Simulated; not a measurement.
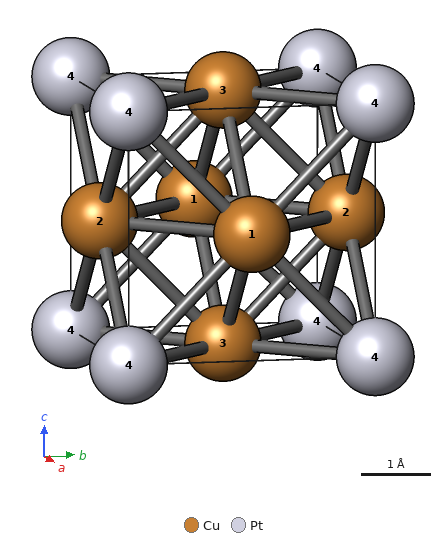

Fig. 1: The structure (ball-and-stick view of the cell of the calculation, seen slightly off an axis; atoms are numbered from 1 in the order of the input). An atom can appear more than once, as a periodic image. Near neighbours in the periodic cell (some may lie outside the picture): Cu has 8 Cu at 2.60 to 2.61 Å and 4 Pt at 2.60 to 2.61 Å; Pt has 12 Cu at 2.60 to 2.61 Å.

**Run report: Cu$_{3}$Pt, field-gradient calculation**

Cu$_{3}$Pt (4 atoms in the cell), computed with DFT, LDA, all-electron PAW with datasets made for the crystal, scalar-relativistic, no spin polarisation.

The structure derives from an entry of the Crystallography Open Database. It belongs to a series of runs on one base structure; here: equal xx and yy strain of -1 %, crystal datasets. Figures and captions count atoms from 1; the log counts them from 0 in places.

### The program's output
```
hamiltonian.pseudopotentials.datasets: crystal makes datasets for this crystal and solves the spheres of its atoms anew in each pass: cutoff 300.0 eV, the density's 1200.0 eV; recipe 39970ad41ce6.33, for an error of 0.50 meV an atom under PBE, 2.0 meV for the cell; an energy difference from a run of another recipe may be off by several times the error for the cell, under r2SCAN by more, where some 0.1 meV an atom stays at smaller errors; Cu in spheres of 1.275 Å, 11 of its electrons in bands, 8 on its site; Pt in spheres of 1.318 Å, 10 of its electrons in bands, 8 on its site; only band paths and densities of states list, in semicore columns, the levels of the semicore shells that are solved separately: 3s of Cu, 3p of Cu, 5s of Pt, 5p of Pt
Pt: output.efg is read without spin–orbit coupling, which moves field gradients at and beside such atoms by some per cent and up to a factor of two; PAW files take it under magnetization.noncollinear and magnetization.spin_orbit
Engine: dft, aarch64-unknown-linux-gnu
Pseudopotentials: kind: all_electron
Pseudopotential: Cu, paw, valence charge 19, recommended cutoff 300 eV (normal), crystal/all_electron/lda/scalar/gaussian/Cu, Koelling and Harmon's equation, gaussian nucleus
Pseudopotential: Pt, paw, valence charge 18, recommended cutoff 300 eV (normal), crystal/all_electron/lda/scalar/gaussian/Pt, Koelling and Harmon's equation, gaussian nucleus
Functional definition: SPW92
  exchange = slater_x
  correlation = pw_c
Crystal: 4 atoms, lattice volume = 50.049 Å³
Basis set: ecut = 300 eV, 603 PW (Γ)
Bands: 26, of which v1, the nominal top of the filled ones, is band 22 counted from 1 (21 counted from 0)
Symmetry: 16 space group operations
Space group: P4/mmm (ITA 123), of the structure as read, at distance tolerance 3.7e-5 Å
k-points: 75 of 729
Non-local potential: Cu, projectors of the file, l = 0: 1, l = 1: 1, l = 2: 2
Non-local potential: Pt, projectors of the file, l = 0: 1, l = 1: 1, l = 2: 2
PAW form: soft (Blöchl's): semilocal exchange-correlation on the pseudo side does not see the compensation charge
PAW one-centre angular grid: Cu, 590 points (default); XC on its mesh's 1901 points in the sphere
PAW one-centre angular grid: Pt, 590 points (default); XC on its mesh's 1801 points in the sphere
Initial density: superposition of atomic densities (neutral atoms: chi_scale 0, normalization atom)
Initial wavefunctions: pseudopotential atomic-orbital guess
Functional: x = slater, c = lda
iter 1 solved again at ethr=3.44e-2 eV; its pass at ethr=1.00e-1 eV (dr2=1.48e1 eV) is discarded
SCF iter   1: F=—  HF=-635578.638380 eV  |F-HF|=—  |Δ(HF+E_count)|=         —  Δρ=1.91e-1  dr2=1.51e1  ethr=3.44e-2  ⟨swp⟩=2.0  Hψ=9948  notcnv=0
preconditioner: auto → Kerker (q_TF=auto, 2.660 Å⁻¹)  [metal: Δε(μ)=0.013 eV  Ē_g=6.745 eV  σ=0.050 eV  W_gap=0.07  n_scr=18 (ndim 8)  ℏωp=34.4 eV  f_vac=0.000  D(μ)=4.14/eV (n_scr^D=56)]
SCF iter   2: F=—  HF=-635578.525308 eV  |F-HF|=—  |Δ(HF+E_count)|=   1.13e-1  Δρ=1.11e-1  dr2=8.23e0  ethr=3.44e-2  ⟨swp⟩=3.0  Hψ=5460  notcnv=0
SCF iter   3: F=—  HF=-635575.159777 eV  |F-HF|=—  |Δ(HF+E_count)|=    3.37e0  Δρ=5.84e-2  dr2=1.47e0  ethr=1.91e-2  ⟨swp⟩=3.0  Hψ=4996  notcnv=0
SCF iter   4: F=—  HF=-635574.666442 eV  |F-HF|=—  |Δ(HF+E_count)|=   4.93e-1  Δρ=1.69e-2  dr2=1.90e-1  ethr=3.43e-3  ⟨swp⟩=2.6  Hψ=3958  notcnv=0
iter 5 solved again at ethr=1.90e-5 eV; its pass at ethr=4.42e-4 eV (dr2=8.17e-3 eV) is discarded
SCF iter   5: F=—  HF=-635574.710945 eV  |F-HF|=—  |Δ(HF+E_count)|=   4.45e-2  Δρ=4.06e-3  dr2=8.16e-3  ethr=1.90e-5  ⟨swp⟩=2.1  Hψ=8584  notcnv=0
SCF iter   6: F=—  HF=-635574.723946 eV  |F-HF|=—  |Δ(HF+E_count)|=   1.30e-2  Δρ=8.41e-3  dr2=3.43e-2  ethr=1.90e-5  ⟨swp⟩=3.7  Hψ=5556  notcnv=0  recentre
SCF iter   7: F=—  HF=-635574.727536 eV  |F-HF|=—  |Δ(HF+E_count)|=   3.59e-3  Δρ=8.68e-3  dr2=4.07e-2  ethr=1.90e-5  ⟨swp⟩=3.4  Hψ=5580  notcnv=0  defer=1
SCF iter   8: F=—  HF=-635574.721154 eV  |F-HF|=—  |Δ(HF+E_count)|=   6.38e-3  Δρ=2.85e-3  dr2=4.05e-3  ethr=1.90e-5  ⟨swp⟩=3.0  Hψ=5021  notcnv=0
SCF iter   9: F=—  HF=-635574.724234 eV  |F-HF|=—  |Δ(HF+E_count)|=   3.08e-3  Δρ=3.77e-4  dr2=7.93e-5  ethr=9.42e-6  ⟨swp⟩=2.5  Hψ=3657  notcnv=0
SCF iter  10: F=—  HF=-635574.724259 eV  |F-HF|=—  |Δ(HF+E_count)|=   2.49e-5  Δρ=3.49e-4  dr2=8.04e-5  ethr=1.84e-7  ⟨swp⟩=3.0  Hψ=5191  notcnv=0
SCF iter  11: F=—  HF=-635574.724245 eV  |F-HF|=—  |Δ(HF+E_count)|=   1.31e-5  Δρ=1.29e-4  dr2=9.59e-6  ethr=1.84e-7  ⟨swp⟩=2.2  Hψ=3604  notcnv=0
SCF iter  12: F=—  HF=-635574.724243 eV  |F-HF|=—  |Δ(HF+E_count)|=   2.25e-6  Δρ=3.76e-5  dr2=7.61e-7  ethr=2.23e-8  ⟨swp⟩=3.0  Hψ=4321  notcnv=0
SCF iter  13: F=—  HF=-635574.724243 eV  |F-HF|=—  |Δ(HF+E_count)|=   9.85e-8  Δρ=1.90e-5  dr2=2.05e-7  ethr=1.77e-9  ⟨swp⟩=2.0  Hψ=3583  notcnv=0
SCF iter  14: F=-635574.724243 eV  HF=-635574.724243 eV  |F-HF|=1.61e-8  |Δ(HF+E_count)|=   3.88e-8  Δρ=3.77e-6  dr2=9.05e-9  ethr=4.77e-10  ⟨swp⟩=2.2  Hψ=3596  notcnv=0
SCF 1 converged in 14 iterations: F = -635574.724249 eV  dr2 = 9.05e-9
  Residual-converged pass: ⟨swp⟩=3.2  Hψ=5126  notcnv=0  max |occ|·‖R‖ = 6.6e-6 eV (tolerance 6.7e-6 eV)  dr2=8.45e-9  dr2_onsite=9.64e-9  max |Δocc| = 2.0e-10
  greatest PAW one-centre occupation: 0.948 electrons in one spin orbital (limit 2), on the Cu atom at site 2 (counted from 0), in its partial waves of l = 2
```

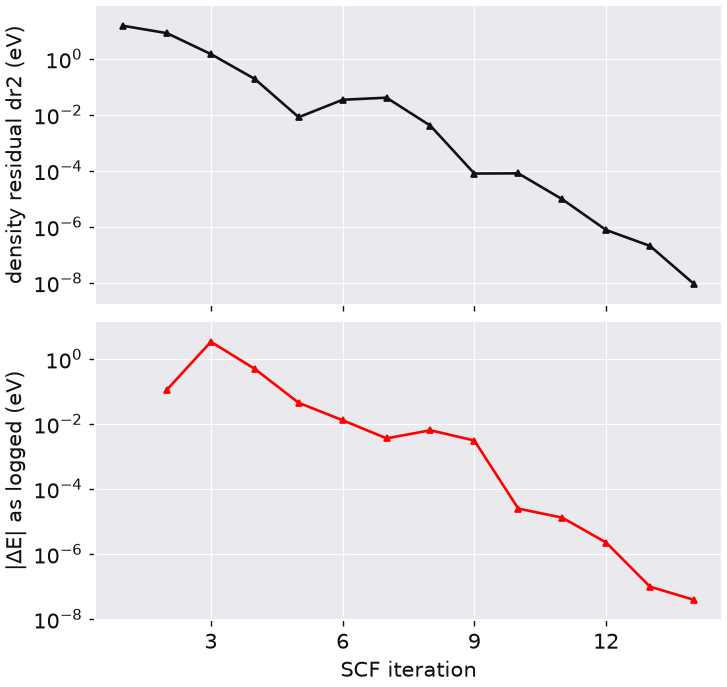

Fig. 2: Convergence of the self-consistent field: density residual dr2 and size of the energy change against the SCF iteration. The residual comes down, with one marked jump up, by a factor of about 4, at step 6.

```
SCF converged after 14 iterations
Free energy (F): -635574.724249 eV
Harris-Foulkes:  -635574.724249 eV  (|F-HF|=1.61e-8)
Internal energy: -635574.709008 eV  (E = F + TS)
E sigma→0 (E₀):  -635574.716628 eV
Entropy (-TS):   -0.015242 eV (-3.810 meV/atom)
Past the cutoff: the bands carry plane waves up to 1.75 times it, of which those up to 1.5 times it add -0.000538 eV an atom, each by itself; the spheres take 0.000377 eV an atom off the energy for waves past 1.75 times it
By the cutoff:   a pressure is off by up to 0.010 GPa (1.2 times the spheres' own share and the shells' term, over an atom's volume, and 0.004 GPa: a bound that held against runs at twice the plane waves)
Past the cutoffs: a stress includes 0.0020 GPa for waves and charges beyond them, in addition to the slope of what the spheres take
In the spheres:  the bands' charges fall short by 5.1e-7 e at most (sound up to 1e-3), those of shells solved beside the bands by 6.5e-7 e (sound up to 5e-4)
Fermi energy:    19.754918 eV
--- Per-component energies (eV) ---
  E_band       = 727.431868
  E_kinetic    = 460.623346
  E_local      = -7247.322365  (includes V_loc(G=0)·N_el)
  E_nonlocal   = 229.611725
  E_hartree    = 3925.659690
  E_xc         = -205.288200
  E_vxc        = -239.672681  (∫ρ·V_xc dr)
  E_paw        = -645051.377375  (= ΣΔE_a)
  E_vpaw       = -25240.200021  (= ΣTr[D̂ρ^β])
  E_ewald      = -12599.686736
  E_smearing   = -0.015242  (= −TS)
  E_closure    = 24913.070908  (closes the sum)
  Σ components = -635574.724249   (vs F -635574.724249, Δ=0.00e0)
  The terms above E_closure are by the made datasets' own strengths, without shells solved beside the bands.
--- Forces (eV/Å), atoms counted from 1 ---
  atom   1  Cu     0.00000000     0.00000000     0.00000000
  atom   2  Cu    -0.00000000     0.00000000     0.00000000
  atom   3  Cu     0.00000000     0.00000000     0.00000000
  atom   4  Pt    -0.00000000    -0.00000000     0.00000000
  max |Σ_I F_I| component: 7.49e-29 eV/Å
--- Stress (GPa, compression-positive) ---
       -8.616236       0.000000       0.000000
        0.000000      -8.616236       0.000000
        0.000000       0.000000      -9.287270
  P = ⅓ Tr σ = -8.8399 GPa (-88.399 kbar)
  It holds what live shells' own plane waves past their cutoff add
--- PAW observables at the nuclei: V_zz in 10²¹ V/m², potentials from the cell's mean, atoms counted from 1 ---
  atom   1  Cu V_zz =    +2.590715   η = 0.0276   by run symmetry: allowed
            electrostatic potential = -3762.168026 V   contact ρ = 146847.078059 e/Å³
  atom   2  Cu V_zz =    +2.590715   η = 0.0276   by run symmetry: allowed
            electrostatic potential = -3762.168026 V   contact ρ = 146847.078059 e/Å³
  atom   3  Cu V_zz =    +2.619631   η = 0.0000   by run symmetry: allowed
            electrostatic potential = -3762.181504 V   contact ρ = 146847.351170 e/Å³
  atom   4  Pt V_zz =    -0.006558   η = 0.0000   by run symmetry: allowed
            electrostatic potential = -16114.576571 V   contact ρ = 12031246.569920 e/Å³
--- Band table (eV; the first three rows and the last of 75) ---
  k-point 0: bands = ["10.3409", "14.1748", "14.1768", "15.0514", "15.0514", "15.0518", "15.2867", "16.9613", "17.0197", "17.0197", "17.9088", "17.9566", "18.4079", "18.5377", "18.5377", "18.5561", "19.0911", "19.1067", "19.6493", "19.6493", "19.7004", "21.4463", "21.6504", "21.6504", "27.0128"]
  k-point 1: bands = ["10.4958", "14.2425", "14.2504", "15.0957", "15.1078", "15.1078", "15.3279", "16.9109", "17.0597", "17.0597", "17.8645", "17.9697", "18.3660", "18.3718", "18.3718", "18.5562", "18.9832", "19.0528", "19.3004", "19.3004", "19.6947", "20.7395", "22.2027", "22.2027", "27.4261"]
  k-point 2: bands = ["10.9489", "14.3691", "14.4523", "15.2199", "15.2760", "15.2760", "15.4562", "16.7699", "17.1786", "17.1786", "17.7396", "17.8849", "17.8849", "18.0021", "18.2372", "18.5564", "18.6088", "18.7977", "18.7977", "18.9220", "19.4830", "19.6806", "23.3278", "23.3278", "27.7827"]
  k-point 74: bands = ["14.0636", "14.1282", "14.1337", "14.8005", "16.6382", "16.7175", "16.9157", "16.9804", "16.9999", "17.0364", "17.0557", "17.0961", "18.1357", "18.1426", "18.1609", "18.4172", "18.7585", "18.8116", "18.8365", "18.9972", "18.9974", "19.7969", "19.9796", "19.9817", "23.9049"]
```

This output came from the following input.

### Input file
```yaml
crystal:
  lattice:
    - [3.6729, 0.0, 0.0]
    - [0.0, 3.6729, 0.0]
    - [0.0, 0.0, 3.71]
  atoms:
    - { symbol: Cu, position: [0.0, 0.5, 0.5] }
    - { symbol: Cu, position: [0.5, 0.0, 0.5] }
    - { symbol: Cu, position: [0.5, 0.5, 0.0] }
    - { symbol: Pt, position: [0.0, 0.0, 0.0] }
kpoints:
  mp_grid: { grid: [9, 9, 9] }
scf:
  occupations: { method: fermi_dirac, width: 0.05 }
hamiltonian:
  xc: lda
  pseudopotentials: { kind: all_electron, datasets: crystal }
output:
  forces: true
  stress: true
  eigenvalues: true
  efg: { contact_densities: true }
```

Launch command:
```bash
dft run input.yaml --threads 1 --pin off --max-ram 4096MiB --backend cpu --events-out ev --progress --plain --runs-dir out
```

### Results in brief

- outcome: converged
- space group (tolerance 0.01 Å): P4/mmm (123)
- electrons in bands (core shells apart): 43
- free energy: −635574.7242 eV
- Fermi energy: 19.755 eV
- pressure: −8.84 GPa
- field gradient V_zz (10²¹ V/m²): Cu 2.59, Cu 2.59, Cu 2.62, Pt −0.0066
- largest force (length of the vector): under 0.001 eV/Å
- hardware: 1 thread of Arm Neoverse V2, 24 GiB of memory available, shared host
- wall time: 29 s
- peak memory: 0.86 GiB

### Remarks

Warnings of the run: the field gradients leave out spin–orbit coupling. Spin–orbit coupling is left out, which matters for Pt. The cell is under a tension of 8.8 GPa at this level, so it is not at its equilibrium volume.
